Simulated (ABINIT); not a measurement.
# TaAlO4 (Cmmm): a self-consistent loop beyond G0W0, cycle by cycle

Wanted: G0W0 and self-consistent gaps of TaAlO4 (Cmmm), with the cost of the cycles.

Program: ABINIT 10.8.3. Level of theory: LDA and many-body steps on it, plane waves. Results are calculated unless marked as measured.

## (1) The structure

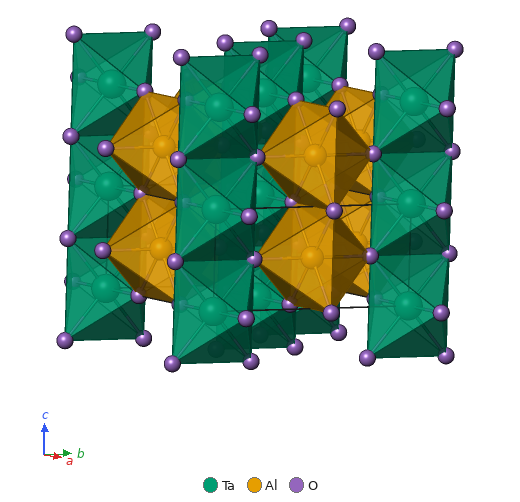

Start, viewed slightly off an axis; tantalum teal, aluminium orange, oxygen purple. 1×1×2 cells are drawn. This picture shows the conventional cell, with its axes. Some periodic images of atoms are drawn too.

The cell and positions are those that the Materials Project relaxed with its own functionals (PBE, PBE+U or r2SCAN), kept fixed. Spin-orbit coupling is left out unless a step names it.

## (2) Empty states on the mesh, 2×2×4 mesh, 68 bands

This step: ABINIT 10.8.3; DFT, LDA, plane waves, norm-conserving pseudopotentials.

The sums over transitions need many empty states on a uniform mesh; this step solves for them.

Input file run.abi:

```
acell 3*1.0 Angstrom
rprim 
  3.224356000000 -3.279989000000 0.000000000000
  3.224356000000 3.279989000000 0.000000000000
  0.000000000000 0.000000000000 3.013948000000
ntypat 3
znucl 73 13 8
natom 6
typat 1 2 3 3 3 3
xred 
  0.000000000000 0.000000000000 0.000000000000
  0.500000000000 0.500000000000 0.500000000000
  0.691802000000 0.691802000000 0.000000000000
  0.798437000000 0.201563000000 0.500000000000
  0.201563000000 0.798437000000 0.500000000000
  0.308198000000 0.308198000000 0.000000000000
pp_dirpath "pseudos"
pseudos "Ta.upf, Al.upf, O.upf"
ecut 36
ngkpt 2 2 4
nshiftk 1
shiftk 0 0 0
kptopt 1
chksymbreak 0
iscf -2
irdden 1
istwfk *1
nband 68
nbdbuf 6
tolwfr 1e-09
nstep 60
prtvol 0
indata_prefix "in"
outdata_prefix "out"
tmpdata_prefix "tmp"
```

The run is started by

```sh
> OMP_NUM_THREADS=1 mpirun -n 8 abinit run.abi > log
```

Numbers of over 12 decimals in the logs are rounded to 6 here.

Log:

```text
.Version 10.8.3 of ABINIT. v10.8.2 released Aug 2026.

 Symmetries : space group Cm m m (# 65); Bravais oC (1-face-center ortho.)
[... echo of the input left out ...]
== DATASET  1 ==================================================================
-   mpi_nproc: 8, omp_nthreads: 1 (-1 if OMP is not activated)
-    --> not optimal distribution: autoparal keyword recommended in input file <--

--- !DatasetInfo
iteration_state: {dtset: 1, }
dimensions: {natom: 6, nkpt: 9, mband: 68, nsppol: 1, nspinor: 1, nspden: 1, mpw: 4468, }
cutoff_energies: {ecut:  36.0, pawecutdg:  -1.0, }
[...]
1.23838    1.32074    1.33832    1.33987    1.35156    1.36787    1.38041    1.42545
   1.43571    1.46140    1.47199    1.51197    1.51946    1.53604    1.58683    1.60461
   1.62092    1.64929    1.69422    1.73285
 prteigrs : prtvol=0 or 1, do not print more k-points.

== END DATASET(S) ==============================================================
================================================================================

 -outvars: echo values of variables after computation  --------
            nband          68
             nkpt           9
          spgroup          65
 [... the other variables as echoed above ...]

 Calculation completed.
```

Wall time 19 s (8 MPI ranks of Arm Neoverse V1, shared host); peak memory 0.53 GiB; 2.5 min of CPU time.

This step gave:

| Quantity | Value |
| --- | --- |
| gap | 1.715 eV |
| k of the valence top | 0, 0, 0 |
| k of the conduction bottom | 0, 0, 0 |
| least direct gap | 1.715 eV |
| k points computed | 9 |
| lowest point of the top converged band, above the valence top | 36.19 eV |

On this mesh the gap is 1.715 eV.

The density comes from a self-consistent run that is not shown.

## (3) Screening, 2×2×4 mesh, 62 bands, screening to 106.1 eV

The RPA dielectric matrix is built and inverted for each q.

This step: RPA screening on LDA, plane waves, norm-conserving pseudopotentials.

Edit run.abi of step 2 so:

```diff
@@ -24,10 +24,11 @@
 chksymbreak 0
-iscf -2
-irdden 1
 istwfk *1
-nband 68
-nbdbuf 6
-tolwfr 1e-09
-nstep 60
-prtvol 0
+occopt 1
+irdwfk 1
+optdriver 3
+nband 62
+ecuteps 3.9
+inclvkb 2
+awtr 1
+symchi 1
 indata_prefix "in"
```

Log:

```text
.Version 10.8.3 of ABINIT. v10.8.2 released Aug 2026.

 Symmetries : space group Cm m m (# 65); Bravais oC (1-face-center ortho.)
[... echo of the input left out ...]
== DATASET  1 ==================================================================
-   mpi_nproc: 8, omp_nthreads: 1 (-1 if OMP is not activated)

--- !DatasetInfo
iteration_state: {dtset: 1, }
dimensions: {natom: 6, nkpt: 9, mband: 62, nsppol: 1, nspinor: 1, nspden: 1, mpw: 4468, }
cutoff_energies: {ecut:  36.0, pawecutdg:  -1.0, }
electrons: {nelect:   4.00000000E+01, charge:   0.00000000E+00, occopt:   1.00000000E+00, tsmear:   1.00000000E-02, }

 SCREENING: Calculation of the susceptibility and dielectric matrices

 Based on a program developped by R.W. Godby, V. Olevano, G. Onida, and L. Reining.
 Incorporated in ABINIT by V. Olevano, G.-M. Rignanese, and M. Torrent.
.Using double precision arithmetic ; gwpc =  8

[... cell and pseudopotentials left out ...]
--------------------------------------------------------------------------------

 ==== K-mesh for the wavefunctions ====
 Number of points in the irreducible wedge :     9
[... list of points left out ...]
 Together with  8 symmetry operations and time-reversal symmetry
 yields    16 points in the full Brillouin Zone.

 ==== Q-mesh for the screening function ====
 Number of points in the irreducible wedge :     9
[... list of points left out ...]
 Together with  8 symmetry operations and time-reversal symmetry
 yields    16 points in the full Brillouin Zone.

 setmesh: FFT mesh size selected  =    32x   32x   24
          total number of points  =        24576

 vcoul_init : cutoff-mode = AUXILIARY_FUNCTION
 q-points for optical limit:   1
     1)      0.000010    0.000020    0.000030

- screening: taking advantage of time-reversal symmetry
- Maximum band index for partially occupied states nbvw = 20
- Remaining bands to be divided among processors   nbcw = 42
- Number of bands treated by each node ~5

 Number of electrons calculated from density =   40.0000; Expected =   40.0000
 average of density, n =  0.092978
 r_s =    1.3693
 omega_plasma =   29.4135 [eV]

 calculating chi0 at frequencies [eV] :
  1    0.000000E+00    0.000000E+00
  2    0.000000E+00    2.941350E+01

--------------------------------------------------------------------------------
  q-point number  1        q = ( 0.000000, 0.000000, 0.000000) [r.l.u.]
--------------------------------------------------------------------------------
[... chi0 elements left out ...]
 For q-point:  0.000010 0.000020 0.000030
  dielectric constant =   5.4722
  dielectric constant without local fields =   5.8556

  Average fulfillment of the sum rule on Im[epsilon] for q-point    1 :     43.98  [%]
[... wings left out ...]
  q-point number  2        q = ( 0.500000, 0.000000, 0.000000) [r.l.u.]
--------------------------------------------------------------------------------
[... chi0 elements left out ...]
  Average fulfillment of the sum rule on Im[epsilon] for q-point    2 :     56.98  [%]

 [... 7 further q-points ...]
```

It took 14 s on 8 MPI ranks; peak memory 1.4 GiB; 1.9 min of CPU time.

Numbers from this step:

```yaml
eps_infinity_with_local_fields_on_this_mesh_along_the_program_s_q_direction: 5.472
the_same_without_local_fields: 5.856
plasma_frequency: 29.41 eV
plane_waves_in_the_screening_matrix: 161
```

Local fields lower ε∞ by 7 %. On a Γ-centred mesh this coarse the value itself is usually too large, while a short band sum pulls it down.

## (4) G0W0

The self-energy is evaluated for the states that the input lists, and the levels follow from it, in one-shot runs by the linearised quasiparticle equation.

This step: G0W0 on LDA, plane waves, norm-conserving pseudopotentials.

Edit run.abi of step 3 so:

```diff
@@ -27,8 +27,15 @@
 irdwfk 1
-optdriver 3
+optdriver 4
 nband 62
+gwcalctyp 0
+ecutsigx 36
+symsigma 1
+nkptgw 1
+kptgw 
+  0.0000000000 0.0000000000 0.0000000000
+bdgw 
+  19 22
 ecuteps 3.9
-inclvkb 2
-awtr 1
-symchi 1
+irdscr 1
+ppmodel 1
 indata_prefix "in"
```

Log:

```text
.Version 10.8.3 of ABINIT. v10.8.2 released Aug 2026.

 Symmetries : space group Cm m m (# 65); Bravais oC (1-face-center ortho.)
[... echo of the input left out ...]
== DATASET  1 ==================================================================
-   mpi_nproc: 8, omp_nthreads: 1 (-1 if OMP is not activated)

--- !DatasetInfo
iteration_state: {dtset: 1, }
dimensions: {natom: 6, nkpt: 9, mband: 62, nsppol: 1, nspinor: 1, nspden: 1, mpw: 4468, }
cutoff_energies: {ecut:  36.0, pawecutdg:  -1.0, }
electrons: {nelect:   4.00000000E+01, charge:   0.00000000E+00, occopt:   1.00000000E+00, tsmear:   1.00000000E-02, }

 SIGMA: Calculation of the GW corrections

 Based on a program developped by R.W. Godby, V. Olevano, G. Onida, and L. Reining.
 Incorporated in ABINIT by V. Olevano, G.-M. Rignanese, and M. Torrent.
.Using double precision arithmetic ; gwpc =  8

[... cell and pseudopotentials left out ...]
--------------------------------------------------------------------------------

 ==== K-mesh for the wavefunctions ====
 Number of points in the irreducible wedge :     9
[... list of points left out ...]
 Together with  8 symmetry operations and time-reversal symmetry
 yields    16 points in the full Brillouin Zone.

 ==== Q-mesh for screening function ====
 Number of points in the irreducible wedge :     9
[... list of points left out ...]
 Together with  8 symmetry operations and time-reversal symmetry
 yields    16 points in the full Brillouin Zone.

 vcoul_init : cutoff-mode = AUXILIARY_FUNCTION
 q-points for optical limit:   1
     1)      0.000010    0.000020    0.000030
 setmesh: FFT mesh size selected  =    48x   48x   32
          total number of points  =        73728

 Number of electrons calculated from density =   40.0000; Expected =   40.0000
 average of density, n =  0.092978
 r_s =    1.3693
 omega_plasma =   29.4135 [eV]

 === KS Band Gaps ===
  >>>> For spin  1
   Minimum direct gap =   1.7152 [eV], located at k-point      :   0.0000  0.0000  0.0000
   Fundamental gap    =   1.7152 [eV], Top of valence bands at :   0.0000  0.0000  0.0000
                                       Bottom of conduction at :   0.0000  0.0000  0.0000
 SIGMA fundamental parameters:
 PLASMON POLE MODEL  1
 number of plane-waves for SigmaX                 4431
 number of plane-waves for SigmaC and W            161
 number of plane-waves for wavefunctions          4431
 number of bands                                    62
 number of independent spin polarizations            1
 number of spinorial components                      1
 number of k-points in IBZ                           9
 number of q-points in IBZ                           9
 number of symmetry operations                       8
 number of k-points in BZ                           16
 number of q-points in BZ                           16
 number of frequencies for dSigma/dE                 9
 frequency step for dSigma/dE [eV]                0.25
 number of omega for Sigma on real axis              0
 max omega for Sigma on real axis  [eV]           0.00
 zcut for avoiding poles [eV]                     0.10

 EPSILON^-1 parameters (SCR file):
 dimension of the eps^-1 matrix on file            161
 dimension of the eps^-1 matrix used               161
 number of plane-waves for wavefunctions          4431
 number of bands                                    62
 number of q-points in IBZ                           9
 number of frequencies                               2
 number of real frequencies                          1
 number of imag frequencies                          1

 matrix elements of self-energy operator (all in [eV])

 Perturbative Calculation

--- !SelfEnergy_ee
iteration_state: {dtset: 1, }
kpoint     : [   0.000,    0.000,    0.000, ]
spin       : 1
KS_gap     :    1.715
QP_gap     :    3.639
Delta_QP_KS:    1.924
data: !SigmaeeData |
     Band     E0 <VxcDFT>   SigX SigC(E0)      Z dSigC/dE  Sig(E)    E-E0       E
       19   5.090 -20.555 -25.782   5.120   0.792  -0.263 -20.639  -0.084   5.005
       20   5.606 -20.128 -25.365   5.249   0.784  -0.276 -20.118   0.009   5.615
       21   7.321 -15.462  -9.539  -3.588   0.828  -0.208 -13.528   1.934   9.255
       22   9.624 -17.052 -10.495  -3.849   0.819  -0.221 -14.835   2.217  11.841

== END DATASET(S) ==============================================================
================================================================================

 -outvars: echo values of variables after computation  --------
           etotal      0.0000000000E+00
            nband          62
             nkpt           9
          spgroup          65
 [... the other variables as echoed above ...]

 Calculation completed.
```

Elapsed: 3.8 s, on 8 MPI ranks; peak memory 0.75 GiB.

This step gave:

```yaml
g0w0_gap_on_the_points_computed: 3.640 eV
starting_gap_on_the_mesh: 1.715 eV
k_of_the_valence_top: 0, 0, 0
k_of_the_conduction_bottom: 0, 0, 0
z_at_the_valence_top: 0.784
z_at_the_conduction_bottom: 0.828
least_direct_g0w0_gap_on_the_computed_points: 3.640 eV
```

The gap on the mesh goes from 1.72 eV to 3.64 eV, a correction of +1.92 eV.

## (5) evGW0, cycle 1

This step: evGW0 on LDA, plane waves, norm-conserving pseudopotentials.

Edit run.abi of step 4 so:

```diff
@@ -29,10 +29,26 @@
 nband 62
-gwcalctyp 0
+gwcalctyp 10
 ecutsigx 36
 symsigma 1
-nkptgw 1
+nkptgw 9
 kptgw 
   0.0000000000 0.0000000000 0.0000000000
+  0.5000000000 0.0000000000 0.0000000000
+  0.5000000000 0.5000000000 0.0000000000
+  0.0000000000 0.0000000000 0.2500000000
+  0.5000000000 0.0000000000 0.2500000000
+  0.5000000000 0.5000000000 0.2500000000
+  0.0000000000 0.0000000000 0.5000000000
+  0.5000000000 0.0000000000 0.5000000000
+  0.5000000000 0.5000000000 0.5000000000
 bdgw 
-  19 22
+  9 25
+  9 25
+  9 25
+  9 25
+  9 25
+  9 25
+  9 25
+  9 25
+  9 25
 ecuteps 3.9
```

Log:

```text
.Version 10.8.3 of ABINIT. v10.8.2 released Aug 2026.

 Symmetries : space group Cm m m (# 65); Bravais oC (1-face-center ortho.)
[... echo of the input left out ...]
== DATASET  1 ==================================================================
-   mpi_nproc: 8, omp_nthreads: 1 (-1 if OMP is not activated)

--- !DatasetInfo
iteration_state: {dtset: 1, }
dimensions: {natom: 6, nkpt: 9, mband: 62, nsppol: 1, nspinor: 1, nspden: 1, mpw: 4468, }
cutoff_energies: {ecut:  36.0, pawecutdg:  -1.0, }
electrons: {nelect:   4.00000000E+01, charge:   0.00000000E+00, occopt:   1.00000000E+00, tsmear:   1.00000000E-02, }

 SIGMA: Calculation of the GW corrections

 Based on a program developped by R.W. Godby, V. Olevano, G. Onida, and L. Reining.
 Incorporated in ABINIT by V. Olevano, G.-M. Rignanese, and M. Torrent.
.Using double precision arithmetic ; gwpc =  8

[... cell and pseudopotentials left out ...]
--------------------------------------------------------------------------------

 ==== K-mesh for the wavefunctions ====
 Number of points in the irreducible wedge :     9
[... list of points left out ...]
 Together with  8 symmetry operations and time-reversal symmetry
 yields    16 points in the full Brillouin Zone.

 ==== Q-mesh for screening function ====
 Number of points in the irreducible wedge :     9
[... list of points left out ...]
 Together with  8 symmetry operations and time-reversal symmetry
 yields    16 points in the full Brillouin Zone.

 vcoul_init : cutoff-mode = AUXILIARY_FUNCTION
 q-points for optical limit:   1
     1)      0.000010    0.000020    0.000030
 setmesh: FFT mesh size selected  =    48x   48x   32
          total number of points  =        73728

 Number of electrons calculated from density =   40.0000; Expected =   40.0000
[...]
spin       : 1
KS_gap     :    4.170
QP_gap     :    6.386
Delta_QP_KS:    2.217
data: !SigmaeeData |
     Band     E_DFT   <VxcDFT>   E(N-1)  <Hhartree>   SigX  SigC[E(N-1)]    Z     dSigC/dE  Sig[E(N)]  DeltaE  E(N)_pert E(N)_diago
[...]
--- !SelfEnergy_ee
iteration_state: {dtset: 1, }
kpoint     : [   0.500,    0.500,    0.500, ]
spin       : 1
KS_gap     :    3.959
QP_gap     :    6.079
Delta_QP_KS:    2.120
data: !SigmaeeData |
     Band     E_DFT   <VxcDFT>   E(N-1)  <Hhartree>   SigX  SigC[E(N-1)]    Z     dSigC/dE  Sig[E(N)]  DeltaE  E(N)_pert E(N)_diago
[...]
24    13.714   -16.942    13.714    30.656   -10.352    -3.991     0.826    -0.211   -14.796     2.146    15.860    16.314
       25    14.467   -12.623    14.467    27.091    -6.616    -4.088     0.831    -0.203   -11.028     1.595    16.062    16.387

 New Fermi energy :        2.806512E-01 Ha ,    7.636909E+00 eV

 === QP Band Gaps ===
  >>>> For spin  1
   Minimum direct gap =   4.0384 [eV], located at k-point      :   0.0000  0.0000  0.0000
   Fundamental gap    =   4.0384 [eV], Top of valence bands at :   0.0000  0.0000  0.0000
                                       Bottom of conduction at :   0.0000  0.0000  0.0000

 writing QP data on file : out_QPS

 Convergence of QP corrections
 >>>>> For spin  1 <<<<<
.  kptgw no:  1; Maximum DeltaE = (  -0.311   0.001) for band index: 15
.  kptgw no:  2; Maximum DeltaE = (  -0.348   0.002) for band index: 14
.  kptgw no:  3; Maximum DeltaE = (  -0.216  -0.000) for band index: 17
[...]
.  kptgw no:  8; Maximum DeltaE = (  -0.191   0.000) for band index: 17
.  kptgw no:  9; Maximum DeltaE = (  -0.218  -0.000) for band index: 15

== END DATASET(S) ==============================================================
================================================================================

 -outvars: echo values of variables after computation  --------
           etotal      0.0000000000E+00
            nband          62
             nkpt           9
          spgroup          65
 [... the other variables as echoed above ...]

 Calculation completed.
```

Wall time 29 s (8 MPI ranks); peak memory 2.4 GiB.

Numbers from this step:

| Item | Value |
| --- | --- |
| quasiparticle gap on the mesh | 4.038 eV |
| gap of the density functional on the mesh | 1.715 eV |
| k of the valence top | 0, 0, 0 |
| k of the conduction bottom | 0, 0, 0 |
| Z at the valence top | 0.784 |
| Z at the conduction bottom | 0.828 |
| least direct quasiparticle gap on the computed points | 4.038 eV |

Against G0W0 in ABINIT (2×2×4 mesh, 62 bands, screening to 106.1 eV, Godby-Needs plasmon pole), the gap moves by +0.398 eV. This first cycle still uses the starting levels; it takes the full correction, at all points of the mesh, and its linearised value is 3.640 eV.

## (6) evGW0, cycle 2

The corrected levels of the last cycle go back in.

Edit run.abi of step 5 so:

```diff
@@ -56,2 +56,3 @@
 ppmodel 1
+irdqps 1
 indata_prefix "in"
```

Log:

```text
.Version 10.8.3 of ABINIT. v10.8.2 released Aug 2026.

 Symmetries : space group Cm m m (# 65); Bravais oC (1-face-center ortho.)
[... echo of the input left out ...]
== DATASET  1 ==================================================================
-   mpi_nproc: 8, omp_nthreads: 1 (-1 if OMP is not activated)

--- !DatasetInfo
iteration_state: {dtset: 1, }
dimensions: {natom: 6, nkpt: 9, mband: 62, nsppol: 1, nspinor: 1, nspden: 1, mpw: 4468, }
cutoff_energies: {ecut:  36.0, pawecutdg:  -1.0, }
[...]
.  kptgw no:  3; Maximum DeltaE = (   0.013  -0.000) for band index: 17
[...]
.  kptgw no:  8; Maximum DeltaE = (   0.016   0.000) for band index: 17
.  kptgw no:  9; Maximum DeltaE = (   0.014  -0.000) for band index: 17

== END DATASET(S) ==============================================================
================================================================================

 -outvars: echo values of variables after computation  --------
           etotal      0.0000000000E+00
            nband          62
             nkpt           9
          spgroup          65
 [... the other variables as echoed above ...]

 Calculation completed.
```

Run time: 29 s. Hardware: 8 MPI ranks; peak memory 2.4 GiB.

This step gave:

```
quasiparticle gap on the mesh                         : 3.919 eV
gap of the density functional on the mesh             : 1.715 eV
k of the valence top                                  : 0, 0, 0
k of the conduction bottom                            : 0, 0, 0
least direct quasiparticle gap on the computed points : 3.919 eV
```

Against the cycle before, the gap moves by −0.119 eV.

[end of part 1 of 3]

[Paths, hosts, dates, memory and timing lines, banners, echoed tables and standing remarks are left out of the program output.]

[Logs are printed without paths, hosts, clocks, repeated set-up lines and the standing remarks that a program may print on its own settings, such as how far it seeks lower states.]

[Runs of the session that timed out or met a known fault of the program may be left out.]

[Hosts, paths, dates, database ids (printed as entryN), source tags and the programs' standing remarks are cut or masked in the printed files.]

[G0W0 gaps are taken among the corrected bands and points alone; a level outside them can change the order at an edge.]

[Where the unnamed code stands beside ABINIT at settings called matched, ABINIT's density can come from a denser mesh and the files from another edition; pairs whose starting gaps differed by over 0.03 eV were left out, so agreement reads better than it is.]
